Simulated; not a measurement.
Run report: CaMn$_{4}$Co$_{2}$O$_{12}$, field-gradient calculation (part 1 of 2)

The run: field-gradient calculation of CaMn$_{4}$Co$_{2}$O$_{12}$ (P1, 19 atoms in the cell). Method and program: DFT, PBE, plane-wave PAW, default files, scalar-relativistic, spin-polarised.

The structure derives from a Materials Project entry. It belongs to a series of runs on one base structure; here: antiparallel start moments. Figures and captions count atoms from 1; the log counts them from 0 in places.

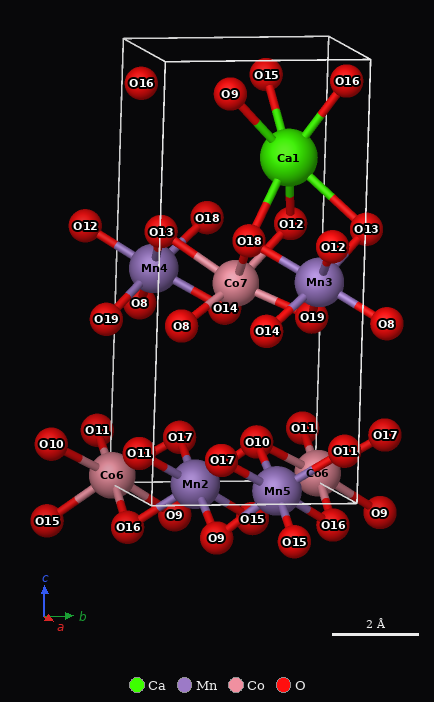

*The structure as given in the input (ball-and-stick view of the cell of the calculation, seen slightly off an axis; bonded neighbours outside the cell are drawn too; atoms are numbered from 1 in the order of the input). An atom can appear more than once, as a periodic image.*

## The input
```yaml
crystal:
  lattice:
    - [5.0393479383, 0.0, 0.0]
    - [2.4615526937, 4.4247011261, 0.0]
    - [1.6501566739, 0.541677426, 10.6383663385]
  atoms:
    - { symbol: Ca, position: [0.412399, 0.738422, 0.749738] }
    - { symbol: Mn, position: [0.357624, 0.343496, 0.013034], spin: 3.0 }
    - { symbol: Mn, position: [0.818718, 0.821736, 0.489365], spin: -3.0 }
    - { symbol: Mn, position: [0.155792, 0.150282, 0.489563], spin: 3.0 }
    - { symbol: Mn, position: [0.688821, 0.673471, 0.01364], spin: -3.0 }
    - { symbol: Co, position: [0.022659, 0.007082, 0.017269], spin: 4.0 }
    - { symbol: Co, position: [0.491345, 0.482818, 0.472217], spin: -4.0 }
    - { symbol: O, position: [0.864263, 0.147294, 0.396922] }
    - { symbol: O, position: [0.685616, 0.387256, 0.90893] }
    - { symbol: O, position: [0.358719, 0.635548, 0.106969] }
    - { symbol: O, position: [0.662679, 0.002157, 0.099978] }
    - { symbol: O, position: [0.124013, 0.816909, 0.585646] }
    - { symbol: O, position: [0.464272, 0.116584, 0.588956] }
    - { symbol: O, position: [0.168996, 0.499023, 0.398962] }
    - { symbol: O, position: [0.053604, 0.689941, 0.918146] }
    - { symbol: O, position: [0.378814, 0.015506, 0.918896] }
    - { symbol: O, position: [0.995613, 0.334818, 0.099945] }
    - { symbol: O, position: [0.790168, 0.478439, 0.583255] }
    - { symbol: O, position: [0.512136, 0.852968, 0.395098] }
magnetization:
  spin_polarized: true
kpoints:
  mp_grid: { grid: [5, 5, 2] }
scf:
  occupations: { method: fermi_dirac, width: 0.02 }
hamiltonian:
  xc: pbe
  pseudopotentials: { kind: paw }
output:
  forces: true
  stress: true
  populations: true
  efg:
    quadrupole_moments_barn: { Ca: -0.0408, Mn: 0.33, Co: 0.42, O: -0.02558 }
    contact_densities: true
```

Hardware: 2 threads of Intel Xeon @ 2.50GHz (Skylake/Cascade Lake), 189 GiB of memory available, shared host.

Launch command:
```bash
dft run input.yaml --threads 2 --pin off --max-ram 5120MiB --backend cpu --events-out ev --progress --plain --runs-dir out
```

## Output
```
Warning: where an SCF of this run starts from atoms to list the orders of its open shells, Co (site 5, from 0) starts with 3.00 μB on its 3d shell, in the place of the 4.00 μB that the deck gives it: its open shells can hold no more by Hund's first rule. To start from spheres of the given moment, type scf.initial_density.shell_occupations: []
Warning: where an SCF of this run starts from atoms to list the orders of its open shells, Co (site 6, from 0) starts with -3.00 μB on its 3d shell, in the place of the -4.00 μB that the deck gives it: its open shells can hold no more by Hund's first rule. To start from spheres of the given moment, type scf.initial_density.shell_occupations: []
Engine: dft, x86_64-unknown-linux-gnu
Pseudopotentials: kind: paw
Pseudopotential: Ca, paw, valence charge 10, recommended cutoff 420 eV (normal), Ca.paw
Pseudopotential: Mn, paw, valence charge 15, recommended cutoff 420 eV (normal), Mn.paw
Pseudopotential: Co, paw, valence charge 17, recommended cutoff 420 eV (normal), Co.paw
Pseudopotential: O, paw, valence charge 6, recommended cutoff 420 eV (normal), O.paw
Functional definition: PBE
  parameter kappa = 0.804
  parameter beta = 0.06672455060314922
  exchange = pbe_x(kappa = kappa, mu = beta*pi^2/3)
  correlation = pbe_c(beta = beta)
Crystal: 19 atoms, lattice volume = 237.210 Å³
Basis set: ecut = 420 eV, 4661 PW (Γ), exchange–correlation on 72×72×150 points (8 copies of the dense FFT grid, shifted against one another)
Bands: 118, of which v1, the nominal top of the filled ones, is band 88 counted from 1 (87 counted from 0)
Symmetry: 1 space group operations
Space group: P1 (ITA 1), of the structure as read, at distance tolerance 6.2e-5 Å
Magnetic group: BNS 1.1 (UNI 1), of the structure as read, at distance tolerance 6.2e-5 Å
k-points: 26 of 50 (time reversal used)
Non-local potential: Ca, projectors of the file, l = 0: 3, l = 1: 2, l = 2: 2
Non-local potential: Mn, projectors of the file, l = 0: 3, l = 1: 2, l = 2: 3, l = 3: 1
Non-local potential: Co, projectors of the file, l = 0: 3, l = 1: 2, l = 2: 3, l = 3: 1
Non-local potential: O, projectors of the file, l = 0: 2, l = 1: 2, l = 2: 1
PAW form: soft (Blöchl's): semilocal exchange-correlation on the pseudo side does not see the compensation charge
PAW one-centre angular grid: Ca, 110 points (default); XC on 64 Gauss nodes
PAW one-centre angular grid: Mn, 590 points (default); XC on 64 Gauss nodes
PAW one-centre angular grid: Co, 590 points (default); XC on 64 Gauss nodes
PAW one-centre angular grid: O, 110 points (default); XC on 64 Gauss nodes
Initial density: superposition of atomic densities (chi_scale 0.1, normalization cell, long waves 7 % of neutral atoms (reshape's long-wave potential 1.07 eV rms, cloud 2.42 Å wide))
Starting moments: Σ|m| = 20 μB on 6 of 19 sites
Starting magnetic order: compensated ferrimagnet; no operation exchanges its spin sublattices
Initial wavefunctions: pseudopotential atomic-orbital guess
Functional: x = pbe(κ = 0.804, μ = 0.2195149727645171), c = pbe(β = 0.06672455060314922)
SCF iter   1: F=—  HF=-34476.107562 eV  |F-HF|=—  |Δ(HF+E_count)|=         —  Δρ=1.30e-1 (↑1.30e-1 ↓1.30e-1)  dr2=6.94e1  dr2_m=2.58e1  M=-0.017 μB ∫|m|=12.761 μB  β_m=0.30  ethr=3.10e-3  ⟨swp⟩=6.3  Hψ=24228  notcnv=0  defer=580
Mixer restart at iter 1: flushing history
preconditioner: auto → Resta (q_TF=auto, 2.596 Å⁻¹)  ε∞=7.5  [insulator: Δε(μ)=0.094 eV  Ē_g=10.601 eV  σ=0.020 eV  W_gap=0.81  n_scr=66 (ndim 8)  ℏωp=27.1 eV  f_vac=0.146  D(μ)=1.81/eV (n_scr^D=2)  ε∞_Penn≈7.5]
spin=Collinear: Resta preconditioning applied to the charge; magnetization (m = ρ↑ − ρ↓) channel mixes plain (no charge-response kernel on spin).
SCF iter   2: F=—  HF=-34476.864592 eV  |F-HF|=—  |Δ(HF+E_count)|=         —  Δρ=8.96e-2 (↑8.96e-2 ↓8.92e-2)  dr2=6.56e0  dr2_m=1.56e1  M=0.000 μB ∫|m|=12.779 μB  β_m=0.30  ethr=3.10e-3  ⟨swp⟩=3.0  Hψ=12564  notcnv=0  defer=1079
Mixer restart at iter 2: flushing history
SCF iter   3: F=—  HF=-34475.928451 eV  |F-HF|=—  |Δ(HF+E_count)|=   9.36e-1  Δρ=6.60e-2 (↑6.58e-2 ↓6.60e-2)  dr2=4.49e0  dr2_m=8.58e0  M=-0.000 μB ∫|m|=12.640 μB  β_m=0.65  ethr=3.10e-3  ⟨swp⟩=2.0  Hψ=6649  notcnv=0  defer=1091
SCF iter   4: F=—  HF=-34475.547091 eV  |F-HF|=—  |Δ(HF+E_count)|=   3.81e-1  Δρ=2.51e-2 (↑2.49e-2 ↓2.51e-2)  dr2=6.19e0  dr2_m=2.31e-2  M=0.000 μB ∫|m|=12.496 μB  β_m=0.50  ethr=2.55e-3  ⟨swp⟩=3.0  Hψ=11373  notcnv=0  defer=1138
SCF iter   5: F=—  HF=-34474.812591 eV  |F-HF|=—  |Δ(HF+E_count)|=   7.34e-1  Δρ=4.68e-3 (↑4.56e-3 ↓4.68e-3)  dr2=2.59e-1  dr2_m=9.20e-3  M=0.000 μB ∫|m|=12.444 μB  β_m=0.75  ethr=2.55e-3  ⟨swp⟩=2.1  Hψ=7793  notcnv=0  defer=1160
SCF iter   6: F=—  HF=-34474.847534 eV  |F-HF|=—  |Δ(HF+E_count)|=   3.49e-2  Δρ=2.74e-3 (↑2.74e-3 ↓2.52e-3)  dr2=8.79e-2  dr2_m=3.36e-3  M=0.000 μB ∫|m|=12.484 μB  β_m=0.81  ethr=1.47e-4  ⟨swp⟩=2.4  Hψ=11147  notcnv=0  defer=1160
SCF iter   7: F=—  HF=-34474.861482 eV  |F-HF|=—  |Δ(HF+E_count)|=   1.39e-2  Δρ=3.36e-3 (↑3.35e-3 ↓3.36e-3)  dr2=9.16e-2  dr2_m=7.89e-4  M=0.000 μB ∫|m|=12.508 μB  β_m=0.64  ethr=4.99e-5  ⟨swp⟩=3.0  Hψ=11638  notcnv=0  defer=1160
SCF iter   8: F=—  HF=-34474.856454 eV  |F-HF|=—  |Δ(HF+E_count)|=   5.03e-3  Δρ=1.07e-3 (↑9.65e-4 ↓1.07e-3)  dr2=6.11e-3  dr2_m=2.62e-4  M=0.000 μB ∫|m|=12.519 μB  β_m=0.76  ethr=4.99e-5  ⟨swp⟩=2.6  Hψ=11853  notcnv=0  defer=1156
SCF iter   9: F=—  HF=-34474.860988 eV  |F-HF|=—  |Δ(HF+E_count)|=   4.53e-3  Δρ=6.79e-4 (↑6.73e-4 ↓6.79e-4)  dr2=3.50e-3  dr2_m=1.06e-4  M=0.000 μB ∫|m|=12.533 μB  β_m=0.73  ethr=3.47e-6  ⟨swp⟩=2.1  Hψ=11356  notcnv=0  defer=1153
SCF iter  10: F=—  HF=-34474.861643 eV  |F-HF|=—  |Δ(HF+E_count)|=   6.54e-4  Δρ=3.55e-4 (↑3.30e-4 ↓3.55e-4)  dr2=6.95e-4  dr2_m=5.09e-5  M=0.000 μB ∫|m|=12.538 μB  β_m=0.68  ethr=1.99e-6  ⟨swp⟩=2.0  Hψ=8955  notcnv=0  defer=1153
SCF iter  11: F=—  HF=-34474.861770 eV  |F-HF|=—  |Δ(HF+E_count)|=   1.27e-4  Δρ=1.57e-4 (↑1.57e-4 ↓1.48e-4)  dr2=7.36e-5  dr2_m=2.17e-5  M=0.000 μB ∫|m|=12.543 μB  β_m=0.84  ethr=3.95e-7  ⟨swp⟩=2.0  Hψ=10971  notcnv=0  defer=1153
SCF iter  12: F=—  HF=-34474.861883 eV  |F-HF|=—  |Δ(HF+E_count)|=   1.13e-4  Δρ=1.60e-4 (↑1.54e-4 ↓1.60e-4)  dr2=1.36e-4  dr2_m=1.31e-5  M=0.000 μB ∫|m|=12.547 μB  β_m=0.84  ethr=4.18e-8  ⟨swp⟩=2.0  Hψ=10712  notcnv=0  defer=1153
SCF iter  13: F=—  HF=-34474.861905 eV  |F-HF|=—  |Δ(HF+E_count)|=   2.22e-5  Δρ=1.67e-4 (↑1.67e-4 ↓1.63e-4)  dr2=1.81e-4  dr2_m=9.88e-6  M=0.000 μB ∫|m|=12.548 μB  β_m=0.68  ethr=4.18e-8  ⟨swp⟩=2.0  Hψ=10729  notcnv=0  defer=1153
SCF iter  14: F=—  HF=-34474.861887 eV  |F-HF|=—  |Δ(HF+E_count)|=   1.81e-5  Δρ=5.92e-5 (↑5.92e-5 ↓5.50e-5)  dr2=1.03e-5  dr2_m=4.62e-6  M=0.000 μB ∫|m|=12.552 μB  β_m=0.84  ethr=4.18e-8  ⟨swp⟩=2.0  Hψ=10712  notcnv=0  defer=1153
SCF iter  15: F=—  HF=-34474.861899 eV  |F-HF|=—  |Δ(HF+E_count)|=   1.17e-5  Δρ=7.08e-5 (↑6.70e-5 ↓7.08e-5)  dr2=2.22e-5  dr2_m=3.38e-6  M=0.000 μB ∫|m|=12.553 μB  β_m=0.92  ethr=5.87e-9  ⟨swp⟩=2.0  Hψ=10712  notcnv=0  defer=1153
SCF iter  16: F=—  HF=-34474.861906 eV  |F-HF|=—  |Δ(HF+E_count)|=   7.32e-6  Δρ=8.22e-5 (↑8.22e-5 ↓7.68e-5)  dr2=3.61e-5  dr2_m=2.76e-6  M=0.000 μB ∫|m|=12.554 μB  β_m=0.78  ethr=5.87e-9  ⟨swp⟩=2.2  Hψ=10725  notcnv=0  defer=1153
SCF iter  17: F=—  HF=-34474.861910 eV  |F-HF|=—  |Δ(HF+E_count)|=   4.51e-6  Δρ=6.79e-5 (↑6.53e-5 ↓6.79e-5)  dr2=2.35e-5  dr2_m=1.85e-6  M=0.000 μB ∫|m|=12.556 μB  β_m=0.89  ethr=5.87e-9  ⟨swp⟩=2.0  Hψ=10712  notcnv=0  defer=1153
SCF iter  18: F=—  HF=-34474.861915 eV  |F-HF|=—  |Δ(HF+E_count)|=   4.41e-6  Δρ=4.70e-5 (↑4.70e-5 ↓4.26e-5)  dr2=1.18e-5  dr2_m=1.45e-6  M=0.000 μB ∫|m|=12.557 μB  β_m=0.94  ethr=5.87e-9  ⟨swp⟩=2.0  Hψ=10712  notcnv=0  defer=1153
SCF iter  19: F=—  HF=-34474.861917 eV  |F-HF|=—  |Δ(HF+E_count)|=   2.43e-6  Δρ=4.94e-5 (↑4.74e-5 ↓4.94e-5)  dr2=1.27e-5  dr2_m=1.25e-6  M=0.000 μB ∫|m|=12.557 μB  β_m=0.48  ethr=5.87e-9  ⟨swp⟩=2.0  Hψ=10712  notcnv=0  defer=1153
SCF iter  20: F=—  HF=-34474.861919 eV  |F-HF|=—  |Δ(HF+E_count)|=   1.61e-6  Δρ=1.93e-5 (↑1.87e-5 ↓1.93e-5)  dr2=6.29e-7  dr2_m=6.20e-7  M=0.000 μB ∫|m|=12.558 μB  β_m=0.84  ethr=5.87e-9  ⟨swp⟩=2.0  Hψ=10705  notcnv=0  defer=1153
SCF iter  21: F=—  HF=-34474.861921 eV  |F-HF|=—  |Δ(HF+E_count)|=   2.17e-6  Δρ=2.19e-5 (↑2.14e-5 ↓2.19e-5)  dr2=2.31e-6  dr2_m=3.02e-7  M=0.000 μB ∫|m|=12.558 μB  β_m=0.84  ethr=3.57e-10  ⟨swp⟩=3.0  Hψ=10815  notcnv=0  defer=1153
SCF iter  22: F=—  HF=-34474.861923 eV  |F-HF|=—  |Δ(HF+E_count)|=   1.87e-6  Δρ=1.75e-5 (↑1.54e-5 ↓1.75e-5)  dr2=1.71e-6  dr2_m=8.87e-8  M=0.000 μB ∫|m|=12.560 μB  β_m=0.76  ethr=3.57e-10  ⟨swp⟩=3.0  Hψ=12917  notcnv=0  defer=1153
SCF iter  23: F=—  HF=-34474.861923 eV  |F-HF|=—  |Δ(HF+E_count)|=   2.89e-7  Δρ=1.19e-5 (↑1.19e-5 ↓1.06e-5)  dr2=9.36e-7  dr2_m=3.31e-8  M=0.000 μB ∫|m|=12.560 μB  β_m=0.65  ethr=3.57e-10  ⟨swp⟩=2.0  Hψ=10712  notcnv=0  defer=1153
SCF iter  24: F=—  HF=-34474.861923 eV  |F-HF|=—  |Δ(HF+E_count)|=   2.09e-8  Δρ=8.05e-6 (↑8.05e-6 ↓7.49e-6)  dr2=3.45e-7  dr2_m=2.10e-8  M=0.000 μB ∫|m|=12.560 μB  β_m=0.83  ethr=3.57e-10  ⟨swp⟩=2.0  Hψ=10660  notcnv=0  defer=1153
SCF iter  25: F=—  HF=-34474.861923 eV  |F-HF|=—  |Δ(HF+E_count)|=   1.30e-7  Δρ=5.28e-6 (↑5.28e-6 ↓4.91e-6)  dr2=1.57e-7  dr2_m=1.54e-8  M=0.000 μB ∫|m|=12.560 μB  β_m=0.91  ethr=1.96e-10  ⟨swp⟩=2.0  Hψ=10712  notcnv=0  defer=1153
SCF iter  26: F=—  HF=-34474.861923 eV  |F-HF|=—  |Δ(HF+E_count)|=   6.20e-8  Δρ=6.01e-6 (↑5.97e-6 ↓6.01e-6)  dr2=2.43e-7  dr2_m=6.77e-9  M=0.000 μB ∫|m|=12.560 μB  β_m=0.75  ethr=8.90e-11  ⟨swp⟩=2.0  Hψ=10660  notcnv=0  defer=1153
SCF iter  27: F=—  HF=-34474.861923 eV  |F-HF|=—  |Δ(HF+E_count)|=   2.23e-8  Δρ=1.70e-6 (↑1.70e-6 ↓1.65e-6)  dr2=4.65e-9  dr2_m=4.62e-9  M=0.000 μB ∫|m|=12.560 μB  β_m=0.87  ethr=8.90e-11  ⟨swp⟩=2.0  Hψ=10660  notcnv=0  defer=1153
SCF iter  28: F=-34474.861923 eV  HF=-34474.861923 eV  |F-HF|=4.90e-9  |Δ(HF+E_count)|=   6.36e-9  Δρ=1.24e-6 (↑1.21e-6 ↓1.24e-6)  dr2=9.15e-9  dr2_m=8.32e-10  M=0.000 μB ∫|m|=12.560 μB  ethr=2.64e-12  ⟨swp⟩=13.8  Hψ=32396  notcnv=0
SCF 1 converged in 28 iterations: F = -34474.861923 eV  dr2 = 9.15e-9
  greatest PAW one-centre occupation: 1.000 electrons in one spin orbital (limit 2), on the Co atom at site 5 (counted from 0), in its partial waves of l = 1
```

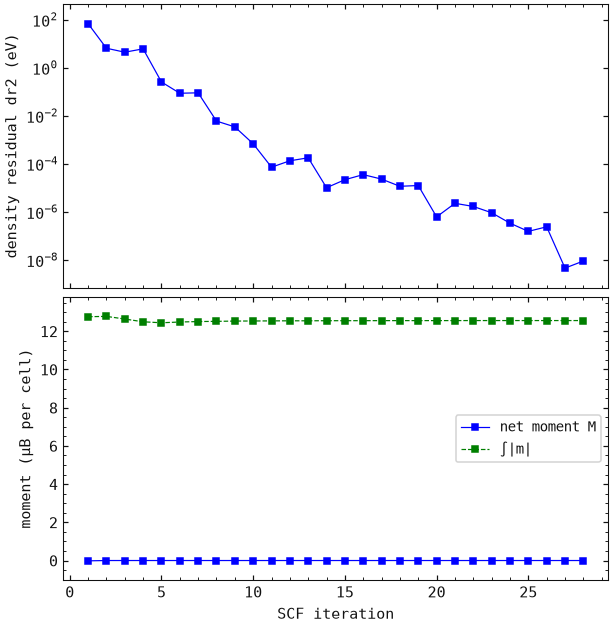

*Convergence of the self-consistent field: density residual dr2 and magnetic moment against the SCF iteration.*

The residual falls unevenly and jumps up by a factor of two or more 2 times on the way down. The net moment stays at 0.0 μB per cell.

```
SCF converged after 28 iterations
Magnetization: 0.0000 μB (88.0000 up, 88.0000 down)
Absolute magnetization: 12.8981 μB (∫|ρ↑−ρ↓|, with the PAW one-centre terms)
Spin contamination: 6.1592 ħ² per cell (⟨S²⟩ above its minimum at these occupations)
Per-site moments (μB) at R_I (Å): [(0.00017527657507433123, 0.9636667863995062), (2.3963352803304594, 0.7800513103218149), (-2.400260710750455, 0.7880295224375553), (2.3987662077467578, 0.7859273915775662), (-2.391956938287089, 0.779246438917417), (-0.0011273347996790782, 0.7859002809720911), (-0.002592288925644568, 0.7735686716956507), (0.005505365541563827, 0.7859273915775662), (0.0009806664327781395, 0.8008932251093376), (-0.0010635694283251944, 0.779246438917417), (0.0021743806518000693, 0.7859002809720911), (-0.003536654682181644, 0.7983622634934596), (0.0021337586182085273, 0.8010475456688513), (0.0014246124494852563, 0.7735686716956507), (-0.004493693946070168, 0.8100214611418686), (0.0042065059412643895, 0.8071233113660562), (-0.0037071917722780305, 0.7890953431230179), (0.0011750162540681312, 0.8092367123396305), (-0.006946614434335018, 0.7880295224375553)]
Free energy (F): -34474.861923 eV
Harris-Foulkes:  -34474.861923 eV  (|F-HF|=4.90e-9)
Internal energy: -34474.861923 eV  (E = F + TS)
E sigma→0 (E₀):  -34474.861923 eV
Fermi energy:    7.388698 eV
--- Per-component energies (eV) ---
  E_band       = -2598.580250
  E_kinetic    = 4448.960335
  E_local      = -28015.314542  (includes V_loc(G=0)·N_el)
  E_nonlocal   = 2499.796142
  E_hartree    = 11678.026945
  E_xc         = -1783.542305
  E_vxc        = -2277.377765  (∫ρ·V_xc dr)
  E_paw        = -10956.211378  (= ΣΔE_a)
  E_vpaw       = -2610.718277  (= ΣTr[D̂ρ^β])
  E_aug_tail   = 0.028886  (compensation charges beyond the density's cutoff)
  E_ewald      = -12346.606007
  E_smearing   = -0.000000  (= −TS)
  E_closure    = -0.000000  (closes the sum)
  Σ components = -34474.861923   (vs F -34474.861923, Δ=0.00e0)
--- Forces (eV/Å), atoms counted from 1 ---
  atom   1  Ca    -0.04721895     0.04425945    -0.03180822
  atom   2  Mn    -0.33469293    -0.30715777     0.37660557
  atom   3  Mn     0.13590647    -0.27031387    -0.53082776
  atom   4  Mn     0.04970460     0.44469483    -0.54740350
  atom   5  Mn     0.45260999     0.17442916     0.37774734
  atom   6  Co     0.11648382    -0.22103722    -0.58974623
  atom   7  Co     0.74783085     0.45033764     2.06789720
  atom   8  O     -0.47608097     0.42918997     0.49193513
  atom   9  O      0.42402090    -0.69174592     0.73996947
  atom  10  O     -0.56529182     1.00446222    -0.76771463
  atom  11  O     -0.14462781    -0.16712085    -0.56098042
  atom  12  O      0.07147325    -0.56038240    -0.77675593
  atom  13  O      0.12452649     0.47275548    -0.75746761
  atom  14  O     -0.10481438    -0.18018891     0.41252198
  atom  15  O     -0.05494420     0.02817492     0.38016945
  atom  16  O      0.05085326     0.09425832     0.37485122
  atom  17  O      0.21719647     0.04216348    -0.55354041
  atom  18  O     -0.20888485    -0.06578728    -0.78660130
  atom  19  O     -0.45404348    -0.72099363     0.68113947
  max |Σ_I F_I| component: 9.19e-6 eV/Å
```

Run time: the run behind this (19 atoms in its input) took 8.3 min (wall time) on 2 threads of Intel Xeon at 2.5 GHz (Skylake/Cascade Lake). The machine was shared, so the time is rough. The program was a development build.
